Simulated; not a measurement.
# Geometry relaxation, with input and output: Zn$_{16}$CuSe$_{16}$ (part 1 of 4)

Zn$_{16}$CuSe$_{16}$ (defect cell, 33 atoms in the cell), computed with DFT PBE, scalar-relativistic, plane waves, PAW, spin-polarised.

The structure derives from a Materials Project entry. It belongs to a series of runs on one base structure; here: Cu interstitial, charge +0, atoms relaxed at the host's cell.

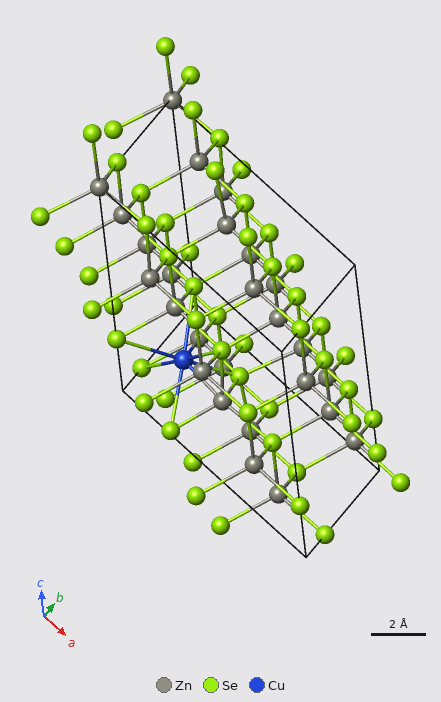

**Figure 1.** The starting structure (ball-and-stick view of the cell of the calculation, seen slightly off an axis; bonded neighbours outside the cell are drawn too). An atom can appear more than once, as a periodic image.

## The input
```yaml
crystal:
  lattice:
    - [5.7317611761, 5.7317611761, -5.7317611761]
    - [-5.7317611761, 5.7317611761, 5.7317611761]
    - [5.7317611761, -5.7317611761, 5.7317611761]
  atoms:
    - { symbol: Zn, position: [0.5, 0.5, 0.0] }
    - { symbol: Zn, position: [0.254184361, 0.4938848615, 0.2524774528] }
    - { symbol: Zn, position: [0.0, 0.5, 0.5] }
    - { symbol: Zn, position: [0.5, 0.75, 0.75] }
    - { symbol: Zn, position: [0.75, 0.5, 0.75] }
    - { symbol: Zn, position: [0.25, 0.75, 0.0] }
    - { symbol: Zn, position: [0.0, 0.75, 0.25] }
    - { symbol: Zn, position: [0.5, 0.0, 0.5] }
    - { symbol: Zn, position: [0.75, 0.75, 0.5] }
    - { symbol: Zn, position: [0.25, 0.0, 0.75] }
    - { symbol: Zn, position: [0.0054961529, -0.0001740249, -0.0051355882] }
    - { symbol: Zn, position: [0.4823783246, 0.2368346431, 0.2412029043] }
    - { symbol: Zn, position: [0.75, 0.0, 0.25] }
    - { symbol: Zn, position: [0.2548046269, 0.2519648547, 0.5068656416] }
    - { symbol: Zn, position: [0.0, 0.25, 0.75] }
    - { symbol: Zn, position: [0.75, 0.25, 0.0] }
    - { symbol: Se, position: [0.5, 0.75, 1.0] }
    - { symbol: Se, position: [0.25, 0.75, 0.25] }
    - { symbol: Se, position: [0.0, 0.75, 0.5] }
    - { symbol: Se, position: [0.5, 1.0, 0.75] }
    - { symbol: Se, position: [0.75, 0.75, 0.75] }
    - { symbol: Se, position: [0.2569833728, 1.0153570826, 1.0076868749] }
    - { symbol: Se, position: [0.0024721374, -0.0043725568, 0.2551764263] }
    - { symbol: Se, position: [0.5061603586, 0.2506770704, 0.5011240274] }
    - { symbol: Se, position: [0.75, 0.0, 0.5] }
    - { symbol: Se, position: [0.25, 0.25, 0.75] }
    - { symbol: Se, position: [0.0057083476, 0.2483739005, 0.0109063484] }
    - { symbol: Se, position: [0.4768954369, 0.4859227912, 0.2515068354] }
    - { symbol: Se, position: [0.75, 0.25, 0.25] }
    - { symbol: Se, position: [0.2549105527, 0.5004052382, 0.5032279692] }
    - { symbol: Se, position: [0.0, 0.5, 0.75] }
    - { symbol: Se, position: [0.75, 0.5, 0.0] }
    - { symbol: Cu, position: [0.2615153177, 0.2601196809, 0.2525919941], spin: 2.0 }
  host:
    lattice:
      - [0.0, 2.865880588, 2.865880588]
      - [2.865880588, 0.0, 2.865880588]
      - [2.865880588, 2.865880588, 0.0]
    atoms:
      - { symbol: Zn, position: [0.0, 0.0, 0.0] }
      - { symbol: Se, position: [0.75, 0.75, 0.75] }
basis:
  ecutwfc: 420
  xc_grid: 2
kpoints:
  mp_grid: { grid: [2, 2, 2], shift: [0.5, 0.5, 0.5] }
hamiltonian:
  xc: pbe
scf:
  occupations: { method: gaussian, width: 0.01 }
output:
  forces: true
  stress: false
  eigenvalues: true
  populations: true
  charged_corrections:
    defect_position: [0.25, 0.25, 0.25]
    epsilon: [[10.789, 0.0, 0.0], [0.0, 10.789, 0.0], [0.0, 0.0, 10.789]]
  write_density: true
  write_potential: true
  elf: true
  volumetric_format: npy
magnetization:
  spin_polarized: true
relax:
  adjacent_minimum: "off"
  f_tol: 0.025
  max_steps: 45
```

Hardware: 4 threads of Arm Neoverse V2, 24 GiB of memory available, shared host.

Command:
```bash
dft run input.yaml --threads 4 --pin off --max-ram 10240MiB --backend cpu --events-out ev --progress --plain --runs-dir out
```

## The program's output
```
Engine: dft, aarch64-unknown-linux-gnu
Pseudopotentials: kind: paw
Pseudopotential: Zn, paw, valence charge 12, recommended cutoff 420 eV (normal), Zn.paw
Pseudopotential: Se, paw, valence charge 16, recommended cutoff 420 eV (normal), Se.paw
Pseudopotential: Cu, paw, valence charge 19, recommended cutoff 420 eV (normal), Cu.paw
Functional definition: PBE
  parameter kappa = 0.804
  parameter beta = 0.06672455060314922
  exchange = pbe_x(kappa = kappa, mu = beta*pi^2/3)
  correlation = pbe_c(beta = beta)
Crystal: 33 atoms, lattice volume = 753.224 Å³
Basis set: ecut = 420 eV, 14771 PW (Γ), exchange–correlation on 144×144×144 points (8 copies of the dense FFT grid, shifted against one another)
Bands: 282, of which v1, the nominal top of the filled ones, is band 234 counted from 1 (233 counted from 0)
Symmetry: 1 space group operations
Space group: P1 (ITA 1), of the structure as read, at distance tolerance 9.1e-5 Å
Magnetic group: BNS 1.1 (UNI 1), of the structure as read, at distance tolerance 9.1e-5 Å
k-points: 4 of 8 (time reversal used)
Non-local potential: Zn, projectors of the file, l = 0: 2, l = 1: 2, l = 2: 3, l = 3: 1
Non-local potential: Se, projectors of the file, l = 0: 2, l = 1: 2, l = 2: 3, l = 3: 1
Non-local potential: Cu, projectors of the file, l = 0: 3, l = 1: 2, l = 2: 3, l = 3: 1
PAW form: soft (Blöchl's): semilocal exchange-correlation on the pseudo side does not see the compensation charge
PAW one-centre angular grid: Zn, 590 points (default); XC on 64 Gauss nodes
PAW one-centre angular grid: Se, 590 points (default); XC on 64 Gauss nodes
PAW one-centre angular grid: Cu, 590 points (default); XC on 64 Gauss nodes
Initial density: superposition of atomic densities (chi_scale 0.1, normalization cell, long waves kept (reshape's long-wave potential 0.03 eV rms))
Starting moments: Σ|m| = 2 μB on 1 of 33 sites
Initial wavefunctions: pseudopotential atomic-orbital guess
Functional: x = pbe(κ = 0.804, μ = 0.2195149727645171), c = pbe(β = 0.06672455060314922)
SCF iter   1: F=—  HF=-147258.637967 eV  |F-HF|=—  |Δ(HF+E_count)|=         —  Δρ=4.40e-2 (↑4.40e-2 ↓3.98e-2)  dr2=1.56e1  dr2_m=6.81e0  M=0.500 μB ∫|m|=0.559 μB  β_m=0.30  ethr=3.10e-3  ⟨swp⟩=6.0  Hψ=8093  notcnv=0
preconditioner: auto → Resta (q_TF=auto, 2.519 Å⁻¹)  ε∞=5.0  [insulator: Δε(μ)=0.119 eV  Ē_g=11.699 eV  σ=0.010 eV  W_gap=0.51  n_scr=200 (ndim 8)  ℏωp=23.4 eV  f_vac=0.078  D(μ)=36.54/eV (n_scr^D=320)  ε∞_Penn≈5.0]
spin=Collinear: Resta preconditioning applied to the charge; magnetization (m = ρ↑ − ρ↓) channel mixes plain (no charge-response kernel on spin).
SCF iter   2: F=—  HF=-147255.319587 eV  |F-HF|=—  |Δ(HF+E_count)|=    3.32e0  Δρ=2.79e-2 (↑2.79e-2 ↓2.76e-2)  dr2=4.98e0  dr2_m=3.78e0  M=0.500 μB ∫|m|=0.535 μB  β_m=0.30  ethr=3.10e-3  ⟨swp⟩=2.0  Hψ=3614  notcnv=0  defer=346
SCF iter   3: F=—  HF=-147253.935215 eV  |F-HF|=—  |Δ(HF+E_count)|=    1.38e0  Δρ=1.93e-2 (↑1.93e-2 ↓1.63e-2)  dr2=6.74e-1  dr2_m=2.00e0  M=0.500 μB ∫|m|=0.529 μB  β_m=0.30  ethr=1.07e-3  ⟨swp⟩=2.1  Hψ=3111  notcnv=0  defer=346
SCF iter   4: F=—  HF=-147253.788823 eV  |F-HF|=—  |Δ(HF+E_count)|=   1.46e-1  Δρ=1.39e-2 (↑1.21e-2 ↓1.39e-2)  dr2=1.53e-1  dr2_m=1.12e0  M=0.500 μB ∫|m|=0.520 μB  β_m=0.30  ethr=1.44e-4  ⟨swp⟩=2.0  Hψ=3852  notcnv=0  defer=346
SCF iter   5: F=—  HF=-147253.898762 eV  |F-HF|=—  |Δ(HF+E_count)|=   1.10e-1  Δρ=9.54e-3 (↑9.38e-3 ↓9.54e-3)  dr2=5.31e-2  dr2_m=6.05e-1  M=0.500 μB ∫|m|=0.519 μB  β_m=0.30  ethr=3.27e-5  ⟨swp⟩=2.5  Hψ=3682  notcnv=0  defer=346
SCF iter   6: F=—  HF=-147253.925108 eV  |F-HF|=—  |Δ(HF+E_count)|=   2.63e-2  Δρ=7.17e-3 (↑6.80e-3 ↓7.17e-3)  dr2=1.25e-2  dr2_m=3.33e-1  M=0.500 μB ∫|m|=0.517 μB  β_m=0.30  ethr=1.14e-5  ⟨swp⟩=2.0  Hψ=3134  notcnv=0  defer=346
SCF iter   7: F=—  HF=-147253.940160 eV  |F-HF|=—  |Δ(HF+E_count)|=   1.51e-2  Δρ=5.30e-3 (↑5.01e-3 ↓5.30e-3)  dr2=4.16e-3  dr2_m=1.83e-1  M=0.500 μB ∫|m|=0.517 μB  β_m=0.30  ethr=2.68e-6  ⟨swp⟩=2.0  Hψ=3812  notcnv=0  defer=346
Mixer restart at iter 7: flushing history
spin-set hold released at iteration 7 (site moments contracting): the magnetisation degrees of freedom join the quasi-Newton model from the next iteration; the mixer history was flushed
SCF iter   8: F=—  HF=-147253.950186 eV  |F-HF|=—  |Δ(HF+E_count)|=   1.00e-2  Δρ=3.86e-3 (↑3.79e-3 ↓3.86e-3)  dr2=2.24e-3  dr2_m=1.00e-1  M=0.500 μB ∫|m|=0.517 μB  β_m=0.65  ethr=8.90e-7  ⟨swp⟩=2.0  Hψ=3789  notcnv=0  defer=346
SCF iter   9: F=—  HF=-147253.966493 eV  |F-HF|=—  |Δ(HF+E_count)|=   1.63e-2  Δρ=5.66e-4 (↑4.45e-4 ↓5.66e-4)  dr2=5.01e-3  dr2_m=4.59e-5  M=0.500 μB ∫|m|=0.526 μB  β_m=0.52  ethr=4.79e-7  ⟨swp⟩=2.5  Hψ=4058  notcnv=0  defer=346
SCF iter  10: F=—  HF=-147253.965261 eV  |F-HF|=—  |Δ(HF+E_count)|=   1.23e-3  Δρ=1.94e-4 (↑1.94e-4 ↓1.63e-4)  dr2=7.03e-4  dr2_m=1.48e-5  M=0.500 μB ∫|m|=0.527 μB  β_m=0.54  ethr=4.79e-7  ⟨swp⟩=2.0  Hψ=4164  notcnv=0  defer=346
SCF iter  11: F=—  HF=-147253.965307 eV  |F-HF|=—  |Δ(HF+E_count)|=   4.61e-5  Δρ=4.68e-5 (↑4.42e-5 ↓4.68e-5)  dr2=7.26e-5  dr2_m=4.96e-6  M=0.500 μB ∫|m|=0.528 μB  β_m=0.59  ethr=1.51e-7  ⟨swp⟩=2.0  Hψ=4123  notcnv=0  defer=346
SCF iter  12: F=—  HF=-147253.965380 eV  |F-HF|=—  |Δ(HF+E_count)|=   7.31e-5  Δρ=3.98e-5 (↑3.98e-5 ↓3.61e-5)  dr2=4.87e-5  dr2_m=1.04e-6  M=0.500 μB ∫|m|=0.529 μB  β_m=0.62  ethr=1.55e-8  ⟨swp⟩=2.0  Hψ=3771  notcnv=0  defer=346
SCF iter  13: F=-147253.965432 eV  HF=-147253.965421 eV  |F-HF|=1.13e-5  |Δ(HF+E_count)|=   4.07e-5  Δρ=1.44e-5 (↑1.44e-5 ↓1.43e-5)  dr2=7.45e-6  dr2_m=2.93e-8  M=0.500 μB ∫|m|=0.529 μB  ethr=3.35e-9  ⟨swp⟩=13.1  Hψ=20262  notcnv=0
SCF 1 converged in 13 iterations: F = -147253.965432 eV  dr2 = 7.45e-6
  greatest PAW one-centre occupation: 1.000 electrons in one spin orbital (limit 2), on the Cu atom at site 32 (counted from 0), in its partial waves of l = 0
relax step   1: F+E_penalty+E_count = -147253.96543208 eV  Δ(F+E_penalty+E_count) = +0.000e0 eV  max|allowed force component| = 2.603e0 eV/Å  Δτ_max = 0.0000 Å  (13 SCF iters, dr2 threshold 1.56e-5 eV, accepted)
Initial density: handed on by an earlier stage of this run
Starting moments: Σ|m| = 2 μB on 1 of 33 sites; this step starts from the density that it was given
Initial wavefunctions: those handed on with the density
iter 1 solved again at ethr=5.16e-5 eV; its pass at ethr=3.10e-3 eV (dr2=2.41e-1 eV) is discarded
SCF iter   1: F=—  HF=-147254.823060 eV  |F-HF|=—  |Δ(HF+E_count)|=         —  Δρ=6.23e-3 (↑6.23e-3 ↓5.95e-3)  dr2=2.41e-1  dr2_m=1.76e-1  M=0.500 μB ∫|m|=0.530 μB  β_m=0.30  ethr=5.16e-5  ⟨swp⟩=1.0  Hψ=8015  notcnv=0  defer=340
preconditioner: auto → Kerker (q_TF=auto, 2.519 Å⁻¹)  [metal: Δε(μ)=0.005 eV  Ē_g=10.778 eV  σ=0.010 eV  W_gap=0.27  n_scr=200 (ndim 8)  ℏωp=23.4 eV  f_vac=0.125  D(μ)=35.47/eV (n_scr^D=320)]
spin=Collinear: Kerker preconditioning applied to the charge; magnetization (m = ρ↑ − ρ↓) channel mixes plain (no charge-response kernel on spin).
SCF iter   2: F=—  HF=-147254.827383 eV  |F-HF|=—  |Δ(HF+E_count)|=   4.32e-3  Δρ=4.38e-3 (↑4.38e-3 ↓4.13e-3)  dr2=1.23e-1  dr2_m=8.63e-2  M=0.500 μB ∫|m|=0.531 μB  β_m=0.63  ethr=5.16e-5  ⟨swp⟩=2.0  Hψ=2782  notcnv=0  defer=340
SCF iter   3: F=—  HF=-147254.846580 eV  |F-HF|=—  |Δ(HF+E_count)|=   1.92e-2  Δρ=1.48e-3 (↑1.42e-3 ↓1.48e-3)  dr2=5.18e-2  dr2_m=2.58e-4  M=0.500 μB ∫|m|=0.533 μB  β_m=0.49  ethr=2.63e-5  ⟨swp⟩=2.6  Hψ=3858  notcnv=0  defer=340
SCF iter   4: F=—  HF=-147254.834869 eV  |F-HF|=—  |Δ(HF+E_count)|=   1.17e-2  Δρ=3.38e-4 (↑3.38e-4 ↓3.14e-4)  dr2=7.03e-3  dr2_m=2.67e-5  M=0.500 μB ∫|m|=0.534 μB  β_m=0.64  ethr=1.11e-5  ⟨swp⟩=2.8  Hψ=3838  notcnv=0  defer=340
SCF iter   5: F=—  HF=-147254.835334 eV  |F-HF|=—  |Δ(HF+E_count)|=   4.65e-4  Δρ=2.67e-4 (↑2.63e-4 ↓2.67e-4)  dr2=4.22e-3  dr2_m=6.39e-6  M=0.500 μB ∫|m|=0.534 μB  β_m=0.59  ethr=1.51e-6  ⟨swp⟩=2.0  Hψ=4516  notcnv=0  defer=340
SCF iter   6: F=—  HF=-147254.834574 eV  |F-HF|=—  |Δ(HF+E_count)|=   7.60e-4  Δρ=6.89e-5 (↑6.89e-5 ↓6.81e-5)  dr2=1.04e-3  dr2_m=1.10e-6  M=0.500 μB ∫|m|=0.534 μB  β_m=0.79  ethr=9.04e-7  ⟨swp⟩=2.0  Hψ=3032  notcnv=0  defer=340
SCF iter   7: F=—  HF=-147254.834544 eV  |F-HF|=—  |Δ(HF+E_count)|=   2.97e-5  Δρ=6.60e-5 (↑6.60e-5 ↓6.03e-5)  dr2=3.99e-4  dr2_m=3.76e-7  M=0.500 μB ∫|m|=0.534 μB  β_m=0.90  ethr=2.22e-7  ⟨swp⟩=2.0  Hψ=3753  notcnv=0  defer=340
SCF iter   8: F=-147254.834471 eV  HF=-147254.834525 eV  |F-HF|=5.42e-5  |Δ(HF+E_count)|=   1.86e-5  Δρ=2.98e-5 (↑2.98e-5 ↓2.85e-5)  dr2=5.87e-5  dr2_m=6.97e-8  M=0.500 μB ∫|m|=0.534 μB  ethr=2.14e-8  ⟨swp⟩=13.9  Hψ=19241  notcnv=0
SCF 2 converged in 8 iterations: F = -147254.834471 eV  dr2 = 5.87e-5
relax step   2: F+E_penalty+E_count = -147254.83447125 eV  Δ(F+E_penalty+E_count) = -8.690e-1 eV  max|allowed force component| = 9.211e-1 eV/Å  Δτ_max = 0.1774 Å  (8 SCF iters, dr2 threshold 1.00e-4 eV, accepted)
[... from here on the SCF iterations and repeated set-up lines of each step are left out, up to the last step ...]
SCF 3 converged in 8 iterations: F = -147255.056583 eV  dr2 = 2.40e-6
relax step   3: F+E_penalty+E_count = -147255.05658328 eV  Δ(F+E_penalty+E_count) = -2.221e-1 eV  max|allowed force component| = 9.310e-2 eV/Å  Δτ_max = 0.2000 Å  (8 SCF iters, dr2 threshold 5.30e-5 eV, accepted)
SCF 4 converged in 9 iterations: F = -147255.063399 eV  dr2 = 9.01e-9
relax step   4: F+E_penalty+E_count = -147255.06339938 eV  Δ(F+E_penalty+E_count) = -6.816e-3 eV  max|allowed force component| = 6.478e-2 eV/Å  Δτ_max = 0.0568 Å  (9 SCF iters, accepted)
SCF 5 converged in 9 iterations: F = -147255.070802 eV  dr2 = 1.35e-8
relax step   5: F+E_penalty+E_count = -147255.07080195 eV  Δ(F+E_penalty+E_count) = -7.403e-3 eV  max|allowed force component| = 4.497e-2 eV/Å  Δτ_max = 0.0971 Å  (9 SCF iters, accepted)
SCF 6 converged in 11 iterations: F = -147255.075659 eV  dr2 = 2.05e-8
relax step   6: F+E_penalty+E_count = -147255.07565887 eV  Δ(F+E_penalty+E_count) = -4.857e-3 eV  max|allowed force component| = 5.732e-2 eV/Å  Δτ_max = 0.1952 Å  (11 SCF iters, dr2 threshold 9.74e-7 eV, accepted)
SCF 7 converged in 7 iterations: F = -147255.077832 eV  dr2 = 3.02e-7
relax step   7: F+E_penalty+E_count = -147255.07783173 eV  Δ(F+E_penalty+E_count) = -2.173e-3 eV  max|allowed force component| = 6.293e-3 eV/Å  Δτ_max = 0.0235 Å  (7 SCF iters, dr2 threshold 1.58e-6 eV, accepted)
iter 1 solved again at ethr=6.46e-11 eV; its pass at ethr=3.10e-3 eV (dr2=3.02e-7 eV) is discarded
SCF iter   1: F=—  HF=-147255.077832 eV  |F-HF|=—  |Δ(HF+E_count)|=         —  Δρ=3.09e-6 (↑3.09e-6 ↓2.81e-6)  dr2=3.02e-7  dr2_m=2.93e-9  M=0.501 μB ∫|m|=0.540 μB  β_m=0.30  ethr=6.46e-11  ⟨swp⟩=1.0  Hψ=5264  notcnv=0
preconditioner: auto → Resta (q_TF=auto, 2.519 Å⁻¹)  ε∞=5.7  [insulator: Δε(μ)=0.098 eV  Ē_g=10.767 eV  σ=0.010 eV  W_gap=0.67  n_scr=200 (ndim 8)  ℏωp=23.4 eV  f_vac=0.124  D(μ)=38.74/eV (n_scr^D=368)  ε∞_Penn≈5.7]
spin=Collinear: Resta preconditioning applied to the charge; magnetization (m = ρ↑ − ρ↓) channel mixes plain (no charge-response kernel on spin).
SCF iter   2: F=—  HF=-147255.077832 eV  |F-HF|=—  |Δ(HF+E_count)|=   3.23e-9  Δρ=1.99e-6 (↑1.99e-6 ↓1.84e-6)  dr2=1.51e-7  dr2_m=1.75e-9  M=0.501 μB ∫|m|=0.540 μB  β_m=0.43  ethr=6.46e-11  ⟨swp⟩=2.0  Hψ=2985  notcnv=0
iter 3 did not close the SCF: its close was put off for a magnetic moment that had not settled (scf_convergence_deferred on its scf_iter line)
SCF iter   3: F=-147255.077832 eV  HF=-147255.077832 eV  |F-HF|=9.40e-9  |Δ(HF+E_count)|=   5.42e-8  Δρ=1.54e-6 (↑1.54e-6 ↓1.38e-6)  dr2=7.91e-8  dr2_m=5.44e-10  M=0.501 μB ∫|m|=0.540 μB  β_m=0.51  ethr=2.14e-11  ⟨swp⟩=7.1  Hψ=12291  notcnv=0
SCF iter   4: F=-147255.077832 eV  HF=-147255.077832 eV  |F-HF|=2.90e-8  |Δ(HF+E_count)|=   3.91e-8  Δρ=1.27e-6 (↑1.23e-6 ↓1.27e-6)  dr2=3.65e-8  dr2_m=3.45e-11  M=0.501 μB ∫|m|=0.540 μB  ethr=1.69e-11  ⟨swp⟩=5.8  Hψ=14059  notcnv=0
SCF 8 converged in 4 iterations: F = -147255.077832 eV  dr2 = 3.65e-8
relax step   8: F+E_penalty+E_count = -147255.07783186 eV  Δ(F+E_penalty+E_count) = -1.336e-7 eV  max|allowed force component| = 6.302e-3 eV/Å  Δτ_max = 0.0000 Å  (4 SCF iters, accepted)
```

Timing: the PBE relaxation behind this (33 atoms in its input) took 16 min of wall time on 4 threads of Arm Neoverse V2. The machine was shared, so the time is rough. The program was a development build.
